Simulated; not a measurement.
## BeS (F-43m): how ε∞ follows the gap

The empty bands of BeS (F-43m) are shifted up rigidly by Δ, and ε∞ is computed for each shift.

The structure is cubic, space group F-43m (No. 216). The conventional cell has a = 4.850 Å, b = 4.850 Å, c = 4.850 Å, α = 90.00°, β = 90.00°, γ = 90.00°. S on site c has 4 Be at 2.10 Å as nearest neighbours. Be on site a has 4 S at 2.10 Å as nearest neighbours.

Method: PBEsol, independent particles, k-mesh 8×8×8 with interpolation inside its cells, Gaussian parameter 0.1 eV.

Launch of the response step: `dft run input.yaml --threads 4 --pin off --max-ram 8192MiB --backend cpu --events-out ev --progress --plain --runs-dir out`. The series took 26 s in all, on 4 threads of Intel(R) Xeon(R) Processor @ 2.50GHz (Skylake/Cascade Lake), on a shared host.

| Δ (eV) | ε∞ |
| --- | --- |
| 0.00 | ? |
| 0.40 | 5.629 |
| 0.80 | 5.407 |
| 1.20 | 5.205 |
| 1.60 | 5.022 |
| 2.00 | 4.854 |

With one effective transition at E₀ and fixed dipole strength, ε∞ − 1 = A/(E₀ + Δ), so 1/(ε∞ − 1) is linear in Δ.

Working, on the rows shown:

| x = Δ (eV) | y = 1/(ε∞ − 1) |
| --- | --- |
| 0.4 | 0.216029 |
| 0.8 | 0.226912 |
| 1.2 | 0.237812 |
| 1.6 | 0.248633 |
| 2 | 0.259471 |

Means: x̄ = 1.2, ȳ = 0.23777. Σ(x − x̄)(y − ȳ) = 0.04344, Σ(x − x̄)² = 1.6. Slope = 0.04344 / 1.6 = 0.02715; intercept = ȳ − slope · x̄ = 0.20519. Turned back into ε∞, the line misses the rows shown by at most 0.00072.

Q: Predict the last column of the withheld row from the fit.

A: At x = 0 the line gives y = 0.20519, that is 5.874. The run gave 5.876, so the extrapolation is off by 0.0025, 0.2 % of the range in the table.

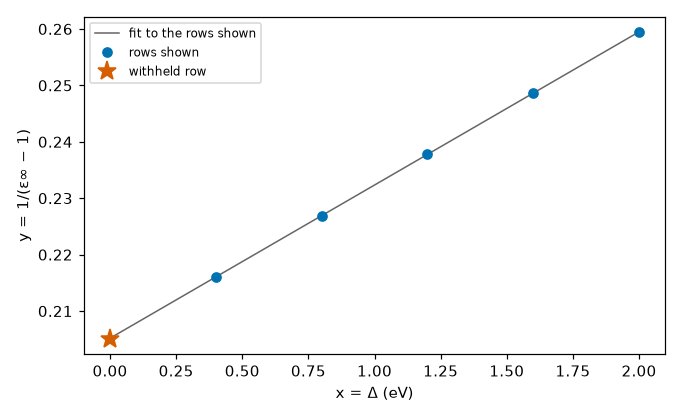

Refitted with all rows, the slope is 0.02719 and the intercept 0.20514. These give E₀ = intercept/slope = 7.5 eV. Over the first step ε∞ falls by 11 % per eV. The cell comes from an older database entry, whose edges can be off by a per cent or so. Excitons are left out and so are local fields; PBEsol gaps are as a rule too small.
